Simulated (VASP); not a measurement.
Lu: geometry relaxation (part 1 of 3)

The run: geometry relaxation of Lu (1 atom in the cell). Method and program: Kohn-Sham DFT of a periodic cell, PBEsol, VASP PAW PBE potentials, recommended, no spin polarisation (VASP 6.6.1).

The structure derives from a Materials Project entry. It belongs to a series of runs on one base structure; here: pressure_gpa = 20.

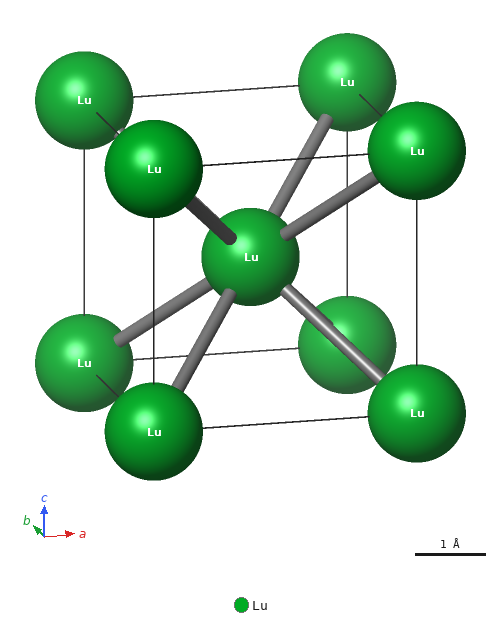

*The input geometry (ball-and-stick view of the cell 2 times as large as that of the calculation, set on its symmetry axes, seen slightly off an axis).*

### INCAR
```
PREC = Accurate
ENCUT = 600
EDIFF = 1E-6
ISMEAR = -1
SIGMA = 0.05
LREAL = F
LASPH = T
NELM = 60
ALGO = Normal
ISIF = 3
LWAVE = F
LCHARG = F
GGA = PS
IBRION = 2
NSW = 60
EDIFFG = -0.01
PSTRESS = 200
```

### KPOINTS
```
regular mesh
0
Gamma
  10 10 10
```

### POSCAR
```
Lu
1.0
   -1.9541071088      1.9541071088      1.9541071088
    1.9541071088     -1.9541071088      1.9541071088
    1.9541071088      1.9541071088     -1.9541071088
Lu
1
Direct
    0.0000000000      0.0000000000      0.0000000000
```

Run as:
```bash
cat potpaw_PBE.64/Lu/POTCAR > POTCAR
mpirun -np 1 vasp_std > vasp.out
```

### OSZICAR
```
N       E                     dE             d eps       ncg     rms          rms(c)
DAV:   1     0.851790363570E+02    0.85179E+02   -0.11595E+04  1864   0.570E+03
DAV:   2    -0.148088257554E+00   -0.85327E+02   -0.84329E+02  1600   0.366E+02
DAV:   3    -0.476767070978E+01   -0.46196E+01   -0.45876E+01  1944   0.723E+01
DAV:   4    -0.489909419422E+01   -0.13142E+00   -0.13138E+00  2144   0.963E+00
DAV:   5    -0.490148971722E+01   -0.23955E-02   -0.23950E-02  2080   0.122E+00    0.355E+00
DAV:   6    -0.481565100982E+01    0.85839E-01   -0.25329E-01  2280   0.873E+00    0.167E+00
DAV:   7    -0.479307566475E+01    0.22575E-01   -0.47411E-02  2256   0.180E+00    0.320E-01
DAV:   8    -0.479092334186E+01    0.21523E-02   -0.61377E-03  2232   0.892E-01    0.111E-01
DAV:   9    -0.479106417581E+01   -0.14083E-03   -0.64700E-04  1872   0.276E-01    0.473E-02
DAV:  10    -0.479106885591E+01   -0.46801E-05   -0.73112E-05  2240   0.629E-02    0.817E-03
DAV:  11    -0.479106936479E+01   -0.50889E-06   -0.42477E-06  1768   0.182E-02
   1 F= -.10652268E+01 E0= -.10554519E+01  d E =-.106523E+01
       N       E                     dE             d eps       ncg     rms          rms(c)
DAV:   1    -0.732083453059E+03   -0.72729E+03   -0.77059E+03  1928   0.538E+02    0.284E+02
DAV:   2    -0.265959838225E+03    0.46612E+03   -0.15187E+04  2056   0.158E+03    0.502E+01
DAV:   3    -0.103561477112E+03    0.16240E+03   -0.62727E+02  1640   0.438E+02    0.606E+01
DAV:   4    -0.348280042572E+02    0.68733E+02   -0.51309E+01  1792   0.658E+01    0.509E+01
DAV:   5    -0.351107509210E+01    0.31317E+02   -0.12165E+02  2104   0.122E+02    0.215E+01
DAV:   6    -0.227411143872E+01    0.12370E+01   -0.21599E+01  1744   0.183E+02    0.145E+01
DAV:   7    -0.249414514879E+01   -0.22003E+00   -0.12012E+00  1984   0.177E+01    0.866E+00
DAV:   8    -0.336275341484E+01   -0.86861E+00   -0.55935E+00  2128   0.480E+01    0.327E+00
DAV:   9    -0.314891790218E+01    0.21384E+00   -0.20352E-01  2328   0.134E+01    0.267E+00
DAV:  10    -0.285903023296E+01    0.28989E+00   -0.91039E-01  2000   0.340E+01    0.118E+00
DAV:  11    -0.284099615452E+01    0.18034E-01   -0.25967E-01  2208   0.165E+01    0.687E-01
DAV:  12    -0.284322022157E+01   -0.22241E-02   -0.11776E-02  1656   0.106E+00    0.582E-01
DAV:  13    -0.283844307423E+01    0.47771E-02   -0.85811E-03  2040   0.245E+00    0.222E-01
DAV:  14    -0.283690330222E+01    0.15398E-02   -0.57851E-03  1864   0.219E+00    0.177E-02
DAV:  15    -0.283694237590E+01   -0.39074E-04   -0.38579E-04  1928   0.178E-01    0.749E-03
DAV:  16    -0.283694372354E+01   -0.13476E-05   -0.17663E-05  2256   0.834E-02    0.498E-03
DAV:  17    -0.283694035949E+01    0.33640E-05   -0.17413E-05  1784   0.125E-01    0.257E-03
DAV:  18    -0.283694015896E+01    0.20053E-06   -0.45421E-07   896   0.147E-02
   2 F= -.94485285E+00 E0= -.93568054E+00  d E =0.120374E+00
       N       E                     dE             d eps       ncg     rms          rms(c)
DAV:   1    -0.286794476977E+03   -0.28396E+03   -0.29870E+03  2256   0.923E+02    0.197E+02
DAV:   2     0.977970695074E+01    0.29657E+03   -0.17057E+03  1720   0.387E+02    0.445E+01
DAV:   3     0.381201496868E+01   -0.59677E+01   -0.28311E+01  1800   0.381E+01    0.330E+01
DAV:   4    -0.261797977787E+01   -0.64300E+01   -0.17324E+01  2136   0.511E+01    0.143E+01
DAV:   5    -0.416787867485E+01   -0.15499E+01   -0.38033E+00  1864   0.148E+01    0.770E+00
DAV:   6    -0.451526617946E+01   -0.34739E+00   -0.88201E-01  1912   0.983E+00    0.884E-01
DAV:   7    -0.451656923154E+01   -0.13031E-02   -0.36957E-02  1896   0.159E+00    0.110E-01
DAV:   8    -0.451659690801E+01   -0.27676E-04   -0.20910E-03  2128   0.501E-01    0.189E-01
DAV:   9    -0.451651788651E+01    0.79021E-04   -0.73459E-04  1768   0.263E-01    0.369E-02
DAV:  10    -0.451652919478E+01   -0.11308E-04   -0.38391E-05  2256   0.648E-02    0.176E-02
DAV:  11    -0.451652911779E+01    0.76994E-07   -0.75894E-06  1560   0.272E-02
   3 F= -.18083946E+01 E0= -.18001849E+01  d E =-.743168E+00
       N       E                     dE             d eps       ncg     rms          rms(c)
DAV:   1    -0.473764406346E+01   -0.22111E+00   -0.27030E+00  2528   0.192E+01    0.391E+00
DAV:   2    -0.448944762687E+01    0.24820E+00   -0.81085E-01  2480   0.196E+01    0.111E+00
DAV:   3    -0.446536040898E+01    0.24087E-01   -0.11798E-01  2664   0.317E+00    0.199E-01
DAV:   4    -0.447053269343E+01   -0.51723E-02   -0.12711E-02  2640   0.858E-01    0.282E-01
DAV:   5    -0.447901136244E+01   -0.84787E-02   -0.18151E-02  2856   0.114E+00    0.278E-02
DAV:   6    -0.447912057814E+01   -0.10922E-03   -0.29821E-04  1992   0.155E-01    0.188E-02
DAV:   7    -0.447919109730E+01   -0.70519E-04   -0.23919E-04  2680   0.121E-01    0.122E-02
DAV:   8    -0.447919384825E+01   -0.27509E-05   -0.78371E-06  1928   0.321E-02    0.192E-03
DAV:   9    -0.447919388057E+01   -0.32323E-07   -0.47433E-07  1088   0.572E-03
   4 F= -.18116623E+01 E0= -.18034918E+01  d E =-.746436E+00
       N       E                     dE             d eps       ncg     rms          rms(c)
DAV:   1    -0.471680351033E+01   -0.23761E+00   -0.29152E+00  2544   0.201E+01    0.406E+00
DAV:   2    -0.444892832459E+01    0.26788E+00   -0.88642E-01  2528   0.211E+01    0.114E+00
DAV:   3    -0.442285506012E+01    0.26073E-01   -0.12335E-01  2696   0.340E+00    0.199E-01
DAV:   4    -0.442829678700E+01   -0.54417E-02   -0.13557E-02  2672   0.877E-01    0.291E-01
DAV:   5    -0.443744974101E+01   -0.91530E-02   -0.20114E-02  2848   0.120E+00    0.260E-02
DAV:   6    -0.443754410556E+01   -0.94365E-04   -0.32364E-04  1992   0.167E-01    0.180E-02
DAV:   7    -0.443760438167E+01   -0.60276E-04   -0.23232E-04  2688   0.127E-01    0.991E-03
DAV:   8    -0.443760560882E+01   -0.12271E-05   -0.59114E-06  1744   0.241E-02    0.266E-03
DAV:   9    -0.443760578450E+01   -0.17568E-06   -0.30706E-07   984   0.541E-03
   5 F= -.18115864E+01 E0= -.18033919E+01  d E =-.746360E+00
       N       E                     dE             d eps       ncg     rms          rms(c)
DAV:   1    -0.454870156356E+01   -0.11110E+00   -0.92991E-01  2544   0.114E+01    0.248E+00
DAV:   2    -0.446059823132E+01    0.88103E-01   -0.27714E-01  2520   0.806E+00    0.589E-01
DAV:   3    -0.445510895697E+01    0.54893E-02   -0.43858E-02  2624   0.148E+00    0.205E-01
DAV:   4    -0.445720033142E+01   -0.20914E-02   -0.29606E-03  2536   0.490E-01    0.210E-01
DAV:   5    -0.446064480988E+01   -0.34445E-02   -0.69425E-03  2832   0.755E-01    0.408E-02
DAV:   6    -0.446070877877E+01   -0.63969E-04   -0.12546E-04  1768   0.911E-02    0.306E-02
DAV:   7    -0.446078854877E+01   -0.79770E-04   -0.18834E-04  2848   0.110E-01    0.958E-03
DAV:   8    -0.446078942224E+01   -0.87347E-06   -0.47954E-06  1856   0.233E-02
   6 F= -.18120707E+01 E0= -.18038984E+01  d E =-.746844E+00
       N       E                     dE             d eps       ncg     rms          rms(c)
DAV:   1    -0.447157573330E+01   -0.10787E-01   -0.55263E-02  2552   0.278E+00    0.588E-01
DAV:   2    -0.446641452258E+01    0.51612E-02   -0.16174E-02  2528   0.209E+00    0.148E-01
DAV:   3    -0.446604273246E+01    0.37179E-03   -0.25008E-03  2656   0.377E-01    0.436E-02
DAV:   4    -0.446616176827E+01   -0.11904E-03   -0.19256E-04  2552   0.121E-01    0.475E-02
DAV:   5    -0.446635071857E+01   -0.18895E-03   -0.40164E-04  2840   0.178E-01    0.851E-03
DAV:   6    -0.446635302553E+01   -0.23070E-05   -0.59803E-06  1584   0.195E-02    0.683E-03
DAV:   7    -0.446635663943E+01   -0.36139E-05   -0.10493E-05  2624   0.259E-02    0.320E-03
DAV:   8    -0.446635646808E+01    0.17136E-06   -0.33275E-07   896   0.749E-03
   7 F= -.18120259E+01 E0= -.18038557E+01  d E =0.447699E-04
       N       E                     dE             d eps       ncg     rms          rms(c)
DAV:   1    -0.446500902697E+01    0.13476E-02   -0.26202E-02  2552   0.191E+00    0.401E-01
DAV:   2    -0.446255989706E+01    0.24491E-02   -0.76406E-03  2496   0.152E+00    0.104E-01
DAV:   3    -0.446236550922E+01    0.19439E-03   -0.11841E-03  2712   0.270E-01    0.276E-02
DAV:   4    -0.446242206936E+01   -0.56560E-04   -0.90695E-05  2560   0.821E-02    0.311E-02
DAV:   5    -0.446251627227E+01   -0.94203E-04   -0.19103E-04  2832   0.120E-01    0.596E-03
DAV:   6    -0.446251749454E+01   -0.12223E-05   -0.29024E-06  1520   0.135E-02    0.488E-03
DAV:   7    -0.446252021621E+01   -0.27217E-05   -0.38727E-06  1968   0.186E-02    0.110E-03
DAV:   8    -0.446252042229E+01   -0.20608E-06   -0.44140E-07   864   0.527E-03
   8 F= -.18120661E+01 E0= -.18038946E+01  d E =0.454438E-05
       N       E                     dE             d eps       ncg     rms          rms(c)
DAV:   1    -0.446165639861E+01    0.86382E-03   -0.19200E-03  2576   0.526E-01    0.108E-01
DAV:   2    -0.446147737226E+01    0.17903E-03   -0.55630E-04  2536   0.404E-01    0.278E-02
DAV:   3    -0.446146356363E+01    0.13809E-04   -0.86357E-05  2696   0.718E-02    0.771E-03
DAV:   4    -0.446146803758E+01   -0.44740E-05   -0.65665E-06  2416   0.222E-02    0.853E-03
DAV:   5    -0.446147599986E+01   -0.79623E-05   -0.14210E-05  2712   0.325E-02    0.175E-03
DAV:   6    -0.446147612883E+01   -0.12897E-06   -0.20340E-07   912   0.376E-03
   9 F= -.18120693E+01 E0= -.18038975E+01  d E =0.140517E-05
       N       E                     dE             d eps       ncg     rms          rms(c)
DAV:   1    -0.446107481862E+01    0.40118E-03   -0.31728E-04  2544   0.214E-01    0.437E-02
DAV:   2    -0.446104461446E+01    0.30204E-04   -0.94479E-05  2528   0.164E-01    0.109E-02
DAV:   3    -0.446104261499E+01    0.19995E-05   -0.14560E-05  2608   0.293E-02    0.343E-03
DAV:   4    -0.446104350930E+01   -0.89431E-06   -0.63556E-07  1176   0.927E-03
  10 F= -.18120696E+01 E0= -.18038980E+01  d E =0.113129E-05
       N       E                     dE             d eps       ncg     rms          rms(c)
DAV:   1    -0.446087924358E+01    0.16337E-03   -0.33818E-05  2312   0.866E-02    0.135E-02
DAV:   2    -0.446087572968E+01    0.35139E-05   -0.12953E-05  2320   0.607E-02    0.252E-03
DAV:   3    -0.446087588435E+01   -0.15467E-06   -0.14307E-06  1488   0.987E-03
  11 F= -.18120712E+01 E0= -.18038994E+01  d E =-.533386E-06
       N       E                     dE             d eps       ncg     rms          rms(c)
DAV:   1    -0.446100813497E+01   -0.13241E-03   -0.37491E-05  2568   0.634E-02    0.160E-02
DAV:   2    -0.446100560373E+01    0.25312E-05   -0.80165E-06  2160   0.521E-02    0.553E-03
DAV:   3    -0.446100530629E+01    0.29744E-06   -0.10559E-06  1360   0.913E-03
  12 F= -.18120719E+01 E0= -.18038995E+01  d E =-.117427E-05
       N       E                     dE             d eps       ncg     rms          rms(c)
DAV:   1    -0.446094206602E+01    0.63538E-04   -0.10535E-05  2304   0.316E-02    0.783E-03
DAV:   2    -0.446094114135E+01    0.92467E-06   -0.17674E-06   960   0.261E-02
  13 F= -.18120721E+01 E0= -.18039001E+01  d E =-.140037E-05
       N       E                     dE             d eps       ncg     rms          rms(c)
DAV:   1    -0.446097368451E+01   -0.31618E-04   -0.57147E-06  2032   0.189E-02    0.439E-03
DAV:   2    -0.446097355674E+01    0.12778E-06   -0.60125E-07   784   0.161E-02
  14 F= -.18120719E+01 E0= -.18038996E+01  d E =-.123397E-05
       N       E                     dE             d eps       ncg     rms          rms(c)
DAV:   1    -0.446095677660E+01    0.16908E-04   -0.12027E-06  1112   0.104E-02    0.158E-03
DAV:   2    -0.446095672450E+01    0.52097E-07   -0.24710E-07   752   0.939E-03
  15 F= -.18120720E+01 E0= -.18038999E+01  d E =-.133806E-05
```

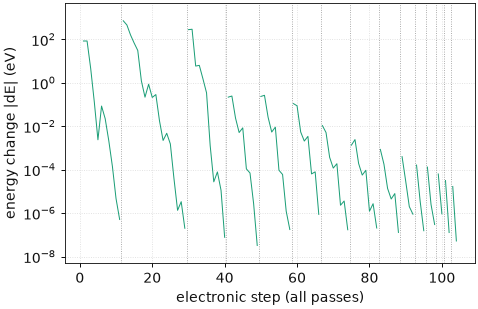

*Convergence of the self-consistent field: energy change |dE| against the electronic step. Each stretch between dotted lines is the SCF of one geometry step of a relaxation.*

The 15 ionic steps take 2 to 18 electronic steps each. The density is held fixed in the first few steps, and dE rises again when its update begins.

### Parts of OUTCAR
```
PREC = Accurate
   ENCUT = 600
   EDIFF = 1E-6
   ISMEAR = -1
   LREAL = F
   LASPH = T
   NELM = 60
   ISIF = 3
   GGA = PS
   IBRION = 2
   NSW = 60
   EDIFFG = -0.01
   PSTRESS = 200

 ion  position               nearest neighbor table
   1  0.000  0.000  0.000-

  LATTYP: Found a body centered cubic cell.
 ALAT       =     3.9082142176

  Lattice vectors:

 A1 = (  -1.9541071088,   1.9541071088,   1.9541071088)
 A2 = (   1.9541071088,  -1.9541071088,   1.9541071088)
 A3 = (   1.9541071088,   1.9541071088,  -1.9541071088)

Analysis of symmetry for initial positions (statically):
=====================================================================
 Subroutine PRICEL returns:
 Original cell was already a primitive cell.

 Routine SETGRP: Setting up the symmetry group for a
 body centered cubic supercell.

 Subroutine GETGRP returns: Found 48 space group operations
 (whereof 48 operations were pure point group operations)
 out of a pool of 48 trial point group operations.

The static configuration has the point symmetry O_h .

Analysis of symmetry for dynamics (positions and initial velocities):
=====================================================================
 Subroutine PRICEL returns:
 Original cell was already a primitive cell.

 Routine SETGRP: Setting up the symmetry group for a
 body centered cubic supercell.

 Subroutine GETGRP returns: Found 48 space group operations
 (whereof 48 operations were pure point group operations)
 out of a pool of 48 trial point group operations.

The dynamic configuration has the point symmetry O_h .

 Subroutine INISYM returns: Found 48 space group operations
 (whereof 48 operations are pure point group operations),
 and found     1 'primitive' translations

----------------------------------------------------------------------------------------

                                     Primitive cell

  volume of cell :      29.8473

  direct lattice vectors                    reciprocal lattice vectors
    -1.954107109  1.954107109  1.954107109     0.000000000  0.255871338  0.255871338
     1.954107109 -1.954107109  1.954107109     0.255871338  0.000000000  0.255871338
     1.954107109  1.954107109 -1.954107109     0.255871338  0.255871338  0.000000000

  length of vectors
     3.384612796  3.384612796  3.384612796     0.361856716  0.361856716  0.361856716

  position of ions in fractional coordinates (direct lattice)
     0.000000000  0.000000000  0.000000000

  ion indices of the primitive-cell ions
   primitive index   ion index
                 1           1

----------------------------------------------------------------------------------------

 KPOINTS: regular mesh

Automatic generation of k-mesh.
 Grid dimensions read from file:
 generate k-points for:   10   10   10

 Generating k-lattice:

  Cartesian coordinates                     Fractional coordinates (reciprocal lattice)
     0.000000000  0.025587134  0.025587134     0.100000000  0.000000000  0.000000000
     0.025587134  0.000000000  0.025587134     0.000000000  0.100000000  0.000000000
     0.025587134  0.025587134  0.000000000     0.000000000  0.000000000  0.100000000

  Length of vectors
     0.036185672  0.036185672  0.036185672

  Shift w.r.t. Gamma in fractional coordinates (k-lattice)
     0.000000000  0.000000000  0.000000000
```

The PBEsol cell relaxation behind this took 3 min on one MPI rank of Intel Xeon Platinum 8559C (Emerald Rapids). The host was shared with other jobs, which can slow a run.
